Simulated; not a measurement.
# B₂H (doublet): correlated methods under varied settings at distance B1–H3 = 1.048 Å

Aim: run B₂H (doublet) at one geometry under a spread of methods, basis sets, frozen cores, active spaces and options, and see what each costs and gives.

Computed with an electronic-structure code, Gaussian basis. Level: the settings change from run to run.

## 1. The system

The geometry derives from a PBE0/def2-TZVP stationary point (not a proven minimum). One bond is set to the value named and the two fragments are kept rigid.

3 atoms, charge 0, spin multiplicity 2.

Atoms are counted from 1 here; the program's logs count them from 0.

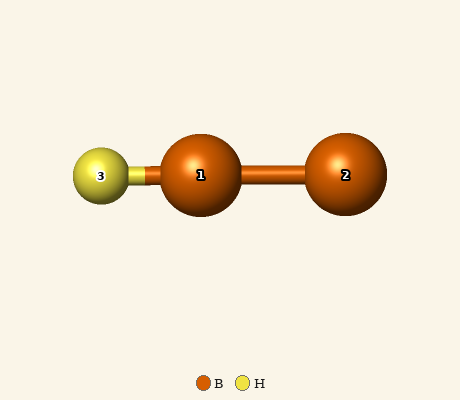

The geometry (boron orange, hydrogen yellow); atoms are numbered from 1 in the order of the file.

As a file:

```xyz
3
charge 0, multiplicity 2
B     0.00000    0.00000    0.15824
B     0.00000    0.00000   -1.36448
H     0.00000    0.00000    1.20624
```

## 2. MRCISD+Q(relaxed)(5,4)/6-31G

File in.yaml:

```yaml
crystal:
  periodic: [false, false, false]
  atoms:
    - {symbol: B, position_ang: [0.000000, 0.000000, 0.158237]}
    - {symbol: B, position_ang: [0.000000, 0.000000, -1.364475]}
    - {symbol: H, position_ang: [0.000000, 0.000000, 1.206237]}
basis:
  gaussian: {orbitals: 6-31G}
magnetization: {spin_polarized: false, initial_magnetization: 1}
correlation: {method: fic_mrcisd_q_relaxed, electrons: valence, active_space: {window: {electrons: 5, orbitals: 4}}}
```

On the command line:

```
dft run in.yaml --threads 1 --pin off --events-out ev --progress --plain --max-ram 2393MiB
```

What it wrote (excerpt; [...] marks lines left out):

```text
Functional definition: HF
  name "HF"
  cite "Fock, Z. Phys. 61, 126 (1930) doi:10.1007/BF01340294"
  parent pbe
[...]
284 factors; integrals over basis functions are off by at most 1.8e-4 eV
[...]
mean field -1352.33010174 eV, -49.6972145968 hartree, gradient 1.8e-6 eV, S^2 0.750000; 7 other end points of the search recorded, 0 dependent functions left out
reference -1352.33010174 eV, -49.6972145968 hartree; 6, 5 occupied and 14, 15 virtual orbitals, 284 factors
state -1353.20910854 eV, -49.7295175008 hartree
contracted CI cycle   1: correlation 0.00000000 eV, 0.0000000000 hartree, residual 9.54e0 eV
contracted CI cycle   2: correlation -1.80201293 eV, -0.0662227539 hartree, residual 1.89e0 eV
contracted CI cycle   3: correlation -1.88404827 eV, -0.0692374969 hartree, residual 8.09e-1 eV
contracted CI cycle   4: correlation -1.90502194 eV, -0.0700082651 hartree, residual 3.90e-1 eV
contracted CI cycle   5: correlation -1.91043956 eV, -0.0702073589 hartree, residual 2.15e-1 eV
contracted CI cycle   6: correlation -1.91221097 eV, -0.0702724570 hartree, residual 1.66e-1 eV
contracted CI cycle   7: correlation -1.91374945 eV, -0.0703289952 hartree, residual 1.63e-1 eV
contracted CI cycle   8: correlation -1.91555858 eV, -0.0703954795 hartree, residual 1.54e-1 eV
contracted CI cycle   9: correlation -1.91652569 eV, -0.0704310199 hartree, residual 9.73e-2 eV
contracted CI cycle  10: correlation -1.91681057 eV, -0.0704414892 hartree, residual 5.04e-2 eV
[...]
contracted CI cycle   2: correlation -1.93195701 eV, -0.0709981106 hartree, residual 1.78e0 eV
contracted CI cycle   3: correlation -2.03264691 eV, -0.0746983961 hartree, residual 7.40e-1 eV
contracted CI cycle   4: correlation -2.05066329 eV, -0.0753604860 hartree, residual 4.58e-1 eV
contracted CI cycle   5: correlation -2.05837214 eV, -0.0756437808 hartree, residual 2.45e-1 eV
contracted CI cycle   6: correlation -2.06097876 eV, -0.0757395726 hartree, residual 1.51e-1 eV
contracted CI cycle   7: correlation -2.06177434 eV, -0.0757688095 hartree, residual 9.11e-2 eV
contracted CI cycle   8: correlation -2.06206357 eV, -0.0757794384 hartree, residual 4.92e-2 eV
contracted CI cycle   9: correlation -2.06215896 eV, -0.0757829441 hartree, residual 2.47e-2 eV
contracted CI cycle  10: correlation -2.06217789 eV, -0.0757836397 hartree, residual 1.11e-2 eV
contracted CI cycle  11: correlation -2.06218097 eV, -0.0757837530 hartree, residual 4.51e-3 eV
contracted CI cycle  12: correlation -2.06218151 eV, -0.0757837727 hartree, residual 1.79e-3 eV
contracted CI cycle  13: correlation -2.06218160 eV, -0.0757837761 hartree, residual 7.65e-4 eV
state -1352.43661379 eV, -49.7011288422 hartree; corrected -1354.64152357 eV, -49.7821577822 hartree
state -1352.96563739 eV, -49.7205701012 hartree; corrected -1355.28208544 eV, -49.8056979967 hartree
the orbitals are reached from a further start. From the first start the search ends at -1353.20910747 eV, -49.7295174615 hartree
WARN: 1 active orbitals are nearly empty or full. The corrections depend on them more than the energy does, and are more stable in an active space without them
WARN: the results are in doubt because another end's mean lies 0.243 eV lower, and its corrected mean 0.049 eV higher
Total energy: -1355.28208544 eV, -49.8056979967 hartree
In doubt: another end's mean lies 0.243 eV lower, and its corrected mean 0.049 eV higher
```

Run time: 1.1 s. Hardware: 1 thread of Arm Neoverse V1, shared host.

From the report: 12 determinants; active occupations 2.00, 1.00, 1.00, 1.00. The program marks this result as in doubt; its last lines say why.

## 3. MP2 on ROHF/def2-SVP

File in.yaml:

```yaml
crystal:
  periodic: [false, false, false]
  atoms:
    - {symbol: B, position_ang: [0.000000, 0.000000, 0.158237]}
    - {symbol: B, position_ang: [0.000000, 0.000000, -1.364475]}
    - {symbol: H, position_ang: [0.000000, 0.000000, 1.206237]}
basis:
  gaussian: {orbitals: def2-SVP}
magnetization: {spin_polarized: false, initial_magnetization: 1}
hamiltonian: {pseudopotentials: {relativity: scalar}}
correlation: {method: mp2, electrons: outside_noble_gas}
accuracy: high
output: {forces: true}
```

The command is unchanged.

What it wrote (excerpt; [...] marks lines left out):

```text
Functional definition: HF
  name "HF"
  cite "Fock, Z. Phys. 61, 126 (1930) doi:10.1007/BF01340294"
  parent pbe
[...]
648 factors; integrals over basis functions are off by at most 2.5e-9 eV
[...]
mean field -1351.98069138 eV, -49.6843740027 hartree, gradient 9.6e-9 eV, S^2 0.750000; 8 other end points of the search recorded, 0 dependent functions left out
[...]
unrestricted determinant -1353.04494894 eV, -49.7234847468 hartree, S^2 1.7570
2 core orbitals not correlated: weight in the atoms' cores, before any rotation towards them, 1.000 or more for the frozen orbitals, at most 0.000 for the correlated occupied ones
reference -1351.98069138 eV, -49.6843740027 hartree; 4, 3 occupied and 27, 28 virtual orbitals, 648 factors
second order -3.11308289 eV of doubles, -0.03157593 eV of singles
[...]
Total energy: -1355.12535020 eV, -49.7999380828 hartree
Relativity: scalar
Atom 0 at     0.000000     0.000000     0.158237 Å, force     0.000000    -0.000000    -4.201111 eV/Å
Atom 1 at     0.000000     0.000000    -1.364475 Å, force    -0.000000     0.000000    -1.077849 eV/Å
Atom 2 at     0.000000     0.000000     1.206237 Å, force     0.000000     0.000000     5.278960 eV/Å
Dipole moment:     0.000000     0.000000     0.093630 e Å
```

Run time: 0.84 s. Hardware: 1 thread of Arm Neoverse V1, shared host.

## 4. CASSCF(5,7)/def2-mTZVP

File in.yaml:

```yaml
crystal:
  periodic: [false, false, false]
  atoms:
    - {symbol: B, position_ang: [0.000000, 0.000000, 0.158237]}
    - {symbol: B, position_ang: [0.000000, 0.000000, -1.364475]}
    - {symbol: H, position_ang: [0.000000, 0.000000, 1.206237]}
basis:
  gaussian: {orbitals: def2-mTZVP}
magnetization: {spin_polarized: false, initial_magnetization: 1}
correlation: {active_space: {window: {electrons: 5, orbitals: 7}, states: [{multiplicity: 2, weights: [1, 1]}], root: 0}}
scf: {lower_state_search: full}
output: {forces: true}
```

Launched as before.

What it wrote (excerpt; [...] marks lines left out):

```text
Functional definition: HF
  name "HF"
  cite "Fock, Z. Phys. 61, 126 (1930) doi:10.1007/BF01340294"
  parent pbe
[...]
673 factors; integrals over basis functions are off by at most 1.9e-7 eV
[...]
mean field -1353.12226718 eV, -49.7263261397 hartree, gradient 2.6e-6 eV, S^2 0.750000; 20 other end points of the search recorded, 0 dependent functions left out
reference -1353.12226718 eV, -49.7263261397 hartree; 6, 5 occupied and 35, 36 virtual orbitals, 673 factors
state -1354.82804109 eV, -49.7890121745 hartree
state -1354.82804109 eV, -49.7890121745 hartree
[...]
Total energy: -1354.82804109 eV, -49.7890121745 hartree
Atom 0 at     0.000000     0.000000     0.158237 Å, force     0.000000    -0.000000    -3.324790 eV/Å
Atom 1 at     0.000000     0.000000    -1.364475 Å, force    -0.000000     0.000000    -1.204651 eV/Å
Atom 2 at     0.000000     0.000000     1.206237 Å, force    -0.000000     0.000000     4.529441 eV/Å
Dipole moment:    -0.000000    -0.000000     0.078986 e Å
```

Run time: 3.3 s. Hardware: 1 thread of Arm Neoverse V1, shared host.

From the report: 735 determinants; active occupations (of the averaged states) 1.97, 1.00, 0.96, 0.96, 0.05, 0.05, 0.02.

## 5. CCSDT(Q)/B on UHF/6-31G

File in.yaml:

```yaml
crystal:
  periodic: [false, false, false]
  atoms:
    - {symbol: B, position_ang: [0.000000, 0.000000, 0.158237]}
    - {symbol: B, position_ang: [0.000000, 0.000000, -1.364475]}
    - {symbol: H, position_ang: [0.000000, 0.000000, 1.206237]}
basis:
  gaussian: {orbitals: 6-31G}
magnetization: {spin_polarized: true, initial_magnetization: 1}
correlation: {method: ccsdt_q_b, electrons: outside_noble_gas}
scf: {lower_state_search: full}
```

Same command.

What it wrote (excerpt; [...] marks lines left out):

```text
Functional definition: HF
  name "HF"
  cite "Fock, Z. Phys. 61, 126 (1930) doi:10.1007/BF01340294"
  parent pbe
[...]
435 factors; integrals over basis functions are off by at most 1.4e-7 eV
[...]
mean field -1353.32665943 eV, -49.7338374165 hartree, gradient 1.8e-6 eV, S^2 1.751608; 23 other end points of the search recorded, 0 dependent functions left out
determinant -1353.32665943 eV, -49.7338374165 hartree, with singles and doubles -1355.80326556 eV, -49.8248510129 hartree
determinant -1353.18951631 eV, -49.7287974995 hartree, with singles and doubles -1355.82687151 eV, -49.8257185154 hartree
determinant -1352.59854846 eV, -49.7070798316 hartree, with singles and doubles -1355.11282248 eV, -49.7994776976 hartree
determinant -1351.89668478 eV, -49.6812868173 hartree, with singles and doubles -1354.49957206 eV, -49.7769411604 hartree
determinant -1350.61392364 eV, -49.6341462147 hartree, with singles and doubles -1353.74822419 eV, -49.7493296354 hartree
[...]
determinant -1351.89668478 eV, -49.6812868173 hartree, with singles and doubles -1354.50660316 eV, -49.7771995487 hartree
determinant -1350.61392364 eV, -49.6341462147 hartree, with singles and doubles -1353.79571650 eV, -49.7510749456 hartree
2 core orbitals not correlated: weight in the atoms' cores, before any rotation towards them, 1.000 or more for the frozen orbitals, at most 0.000 for the correlated occupied ones
reference -1353.32665943 eV, -49.7338374165 hartree; 4, 3 occupied and 14, 15 virtual orbitals, 435 factors
second order -1.66651251 eV of doubles, -0.00000000 eV of singles
cycle   1  -2.04791140 eV  change   -3.8e-1 eV  update   6.8e-2
[...]
perturbative correction -0.02875482 eV, -0.0010567200 hartree
the amplitudes ended above the screening CCSD energy; trying again from the screening CCSD amplitudes
[...]
cycle   2  -3.23383333 eV  change   -3.3e-8 eV  update   1.4e-7
WARN: the amplitudes ended 0.668 eV above the screening CCSD of this reference; a lower solution may exist
WARN: these amplitudes may be one of several solutions (largest doubles amplitude 0.93, level shift 0.00 eV)
Total energy: -1355.35241317 eV, -49.8082824933 hartree
```

It took 9.5 s on 1 thread of Arm Neoverse V1, shared host.

From the report: ⟨S²⟩ of the determinant 1.752 (pure doublet: 0.75); correlation -2.0258 eV; T1 0.034; largest double amplitude 0.93. The determinant is far from a pure spin state, so its energy mixes those of several spin states (harmless only where they are near-degenerate, as at dissociation). The report flags that the cluster equations may have other roots.

## 6. CCSD(T) on ROHF/aug-cc-pVDZ

File in.yaml:

```yaml
crystal:
  periodic: [false, false, false]
  atoms:
    - {symbol: B, position_ang: [0.000000, 0.000000, 0.158237]}
    - {symbol: B, position_ang: [0.000000, 0.000000, -1.364475]}
    - {symbol: H, position_ang: [0.000000, 0.000000, 1.206237]}
basis:
  gaussian: {orbitals: aug-cc-pVDZ}
magnetization: {spin_polarized: false, initial_magnetization: 1}
correlation: {method: ccsd_t, electrons: outside_noble_gas}
accuracy: high
```

The command is unchanged.

What it wrote (excerpt; [...] marks lines left out):

```text
Functional definition: HF
  name "HF"
  cite "Fock, Z. Phys. 61, 126 (1930) doi:10.1007/BF01340294"
  parent pbe
[...]
935 factors; integrals over basis functions are off by at most 2.8e-9 eV
[...]
mean field -1352.92364866 eV, -49.7190270435 hartree, gradient 1.4e-8 eV, S^2 0.750000; 9 other end points of the search recorded, 0 dependent functions left out
[...]
determinant -1352.92364866 eV, -49.7190270435 hartree, with singles and doubles -1357.02207309 eV, -49.8696413635 hartree
determinant -1352.64038232 eV, -49.7086171978 hartree, with singles and doubles -1356.72699081 eV, -49.8587972898 hartree
determinant -1350.93900072 eV, -49.6460925773 hartree, with singles and doubles -1355.70923768 eV, -49.8213955519 hartree
determinant -1352.92364866 eV, -49.7190270435 hartree, with singles and doubles -1357.01595225 eV, -49.8694164268 hartree
determinant -1352.64038232 eV, -49.7086171978 hartree, with singles and doubles -1356.71447406 eV, -49.8583373075 hartree
unrestricted determinant -1354.02219257 eV, -49.7593977877 hartree, S^2 1.7627
2 core orbitals not correlated: weight in the atoms' cores, before any rotation towards them, 1.000 or more for the frozen orbitals, at most 0.000 for the correlated occupied ones
reference -1352.92364866 eV, -49.7190270435 hartree; 4, 3 occupied and 49, 50 virtual orbitals, 935 factors
second order -3.17220457 eV of doubles, -0.03299831 eV of singles
cycle   1  -4.09230204 eV  change    1.6e-6 eV  update   5.0e-6
[...]
cycle  24  -4.09229877 eV  change  -3.1e-10 eV  update  4.5e-10
perturbative correction -0.16615598 eV, -0.0061061196 hartree
Total energy: -1357.18210341 eV, -49.8755223692 hartree
```

Wall time 10 s (1 thread of Arm Neoverse V1, shared host); peak memory 0.26 GiB.

From the report: correlation -4.2585 eV; T1 0.028; largest double amplitude 0.14.

## 7. All runs side by side

Where basis and cores are those of an earlier FCI/6-31G run (-1355.3485 eV), and the state is the same kind, the miss against it is given. † marks a result that the program doubts.

```
                                             level         correlated  functions  energy (eV)  from FCI (meV)    time
                    MRCISD+Q(relaxed)(5,4)/6-31G †            valence         20   -1355.2821                   1.1 s
             MP2 on ROHF/def2-SVP (relativity set)  outside noble gas         33   -1355.1254                  0.84 s
CASSCF(5,7)/def2-mTZVP (lowest root of an average)                            41   -1354.8280                   3.3 s
                         CCSDT(Q)/B on UHF/6-31G †  outside noble gas         20   -1355.3524            -3.9   9.5 s
                       CCSD(T) on ROHF/aug-cc-pVDZ  outside noble gas         55   -1357.1821                    10 s
```

## 8. What came out

| quantity | value |
| --- | --- |
| runs | 5 |
| quickest | MP2 on ROHF/def2-SVP (relativity set), 0.84 s |
| slowest | CCSD(T) on ROHF/aug-cc-pVDZ, 10 s |

In words: Total energies in different bases, with other cores or another treatment of relativity can't be set against each other. CCSD(T) on ROHF/aug-cc-pVDZ took 12 times as long as MP2 on ROHF/def2-SVP (relativity set); the jobs differ in more than the method.
